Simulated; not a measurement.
# Single-point calculation of CH7NO2Si

The run: single-point calculation of CH7NO2Si. Method and program: RKS PBE0-D4/def2-TZVPP.

The geometry is a transition state. The reaction was set up to form O5–H6 and H1–O7 and to break H1–Si2 and H6–O7 (atoms counted from 1 in the order of the input); sticks are drawn by distance alone. The geometry comes from this level: PBE0-D4/def2-TZVP.

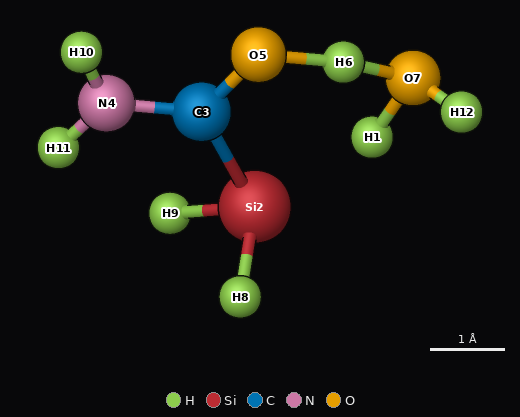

Figure 1. The input geometry (ball-and-stick view, seen at a tilt; atoms are numbered from 1 in the order of the input). Bond lengths as drawn: C–N 1.33 Å, C–O 1.26 Å, C–Si 1.97 Å, H–N 1.00 to 1.01 Å, H–O 0.96 to 1.25 Å and H–Si 1.50 to 1.51 Å.

**Key numbers**

```csv
quantity,value
outcome,converged
total energy,−14604.2656 eV
mean-field energy,−14604.0634 eV
dispersion energy,−0.2022 eV
SCF solution under orbital rotations,stable
HOMO,−5.87 eV
LUMO,−0.48 eV
hardware,"8 threads of Arm Neoverse V1, 23 GiB of memory available, shared host"
wall time,2.3 s (CPU time 14 s)
peak memory,0.64 GiB
```

**The input**
```yaml
crystal:
  periodic: [false, false, false]
  atoms:
    - {symbol: H, position_ang: [1.846303, 0.272320, -0.317720]}
    - {symbol: Si, position_ang: [0.820781, -0.957436, 0.645851]}
    - {symbol: C, position_ang: [-0.737891, -0.018724, -0.100164]}
    - {symbol: N, position_ang: [-1.968298, -0.512220, -0.032830]}
    - {symbol: O, position_ang: [-0.589884, 1.089298, -0.690488]}
    - {symbol: H, position_ang: [0.630609, 1.329126, -0.833286]}
    - {symbol: O, position_ang: [1.794152, 1.288155, -0.910105]}
    - {symbol: H, position_ang: [0.529124, -0.674475, 2.096289]}
    - {symbol: H, position_ang: [0.358528, -2.382556, 0.505921]}
    - {symbol: H, position_ang: [-2.741822, -0.014292, -0.450093]}
    - {symbol: H, position_ang: [-2.135580, -1.383169, 0.437176]}
    - {symbol: H, position_ang: [2.193878, 1.963873, -0.350750]}
basis:
  gaussian: {orbitals: def2-TZVPP}
hamiltonian: {xc: pbe0, dispersion: d4}
output: {orbitals: {seedname: orbitals}}
```

Launched with:
```bash
dft run in.yaml --threads 8 --pin off --events-out ev --progress --plain --max-ram 19148MiB
```

**Output**
```
Functional definition: PBE0
  name "PBE0"
  cite "Adamo & Barone, J. Chem. Phys. 110, 6158 (1999) doi:10.1063/1.478522"
  cite "Perdew, Burke & Ernzerhof, Phys. Rev. Lett. 77, 3865 (1996) doi:10.1103/PhysRevLett.77.3865"
  parent pbe
  parameter a = 0.25
  parameter kappa = 0.804
  parameter beta = 0.06672455060314922
  exchange = (1 - a)*pbe_x(kappa = kappa, mu = beta*pi^2/3) + a*exact_x
  correlation = pbe_c(beta = beta)
1341 factors; their error is unknown
mean field evaluation 1: about -14596.0480 eV, gradient 6.9e1 eV
mean field evaluation 2: about -14587.9225 eV, gradient 9.5e1 eV
mean field evaluation 4: about -14603.9791 eV, gradient 5.2e0 eV
mean field evaluation 8: about -14604.0318 eV, gradient 1.9e-1 eV
mean field evaluation 16: about -14604.0634 eV, gradient 2.0e-4 eV
mean field -14604.06339354 eV, -536.6894307228 hartree, gradient 4.4e-5 eV, S^2 0.000000; 0 other end points of the search recorded, 0 dependent functions left out
reference -14604.06342438 eV, -536.6894318563 hartree; 25, 25 occupied and 239, 239 virtual orbitals, 1341 factors
Total energy: -14604.26563332 eV, -536.6968628976 hartree
```

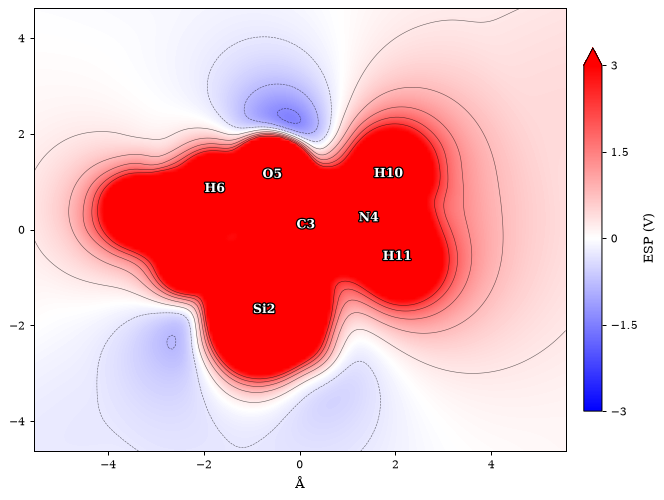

Figure 2. Molecular electrostatic potential on the plane of atoms N4, C3 and O5. The section cuts through Si, C, N, O and H sites.

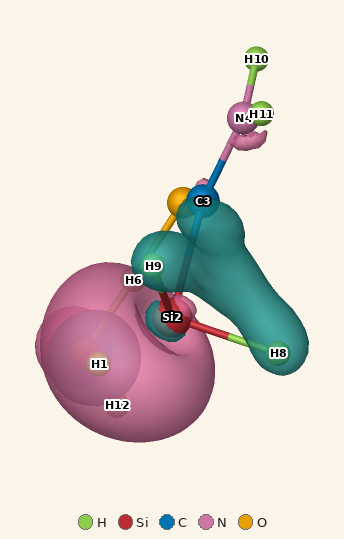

Figure 3. The HOMO at ±0.15 Å⁻³ᐟ² (teal and pink are the two phases), seen at an oblique angle. Its weight (Hirshfeld) is mainly on Si2 (55 %), O7 (15 %) and H1 (10 %). Its energy is −5.87 eV.

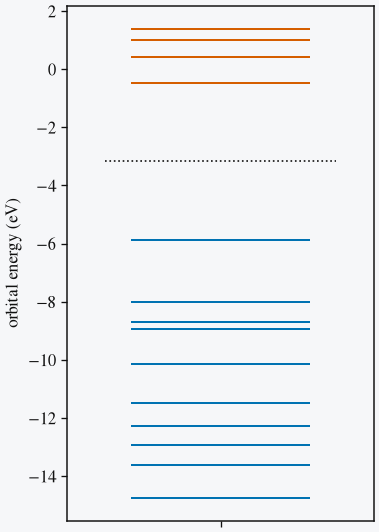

Figure 4. Orbital energies near the frontier; the dotted line parts filled from empty levels, and levels within 0.02 eV of each other stand side by side. Highest filled −5.87 eV, lowest empty −0.48 eV, 5.39 eV apart.
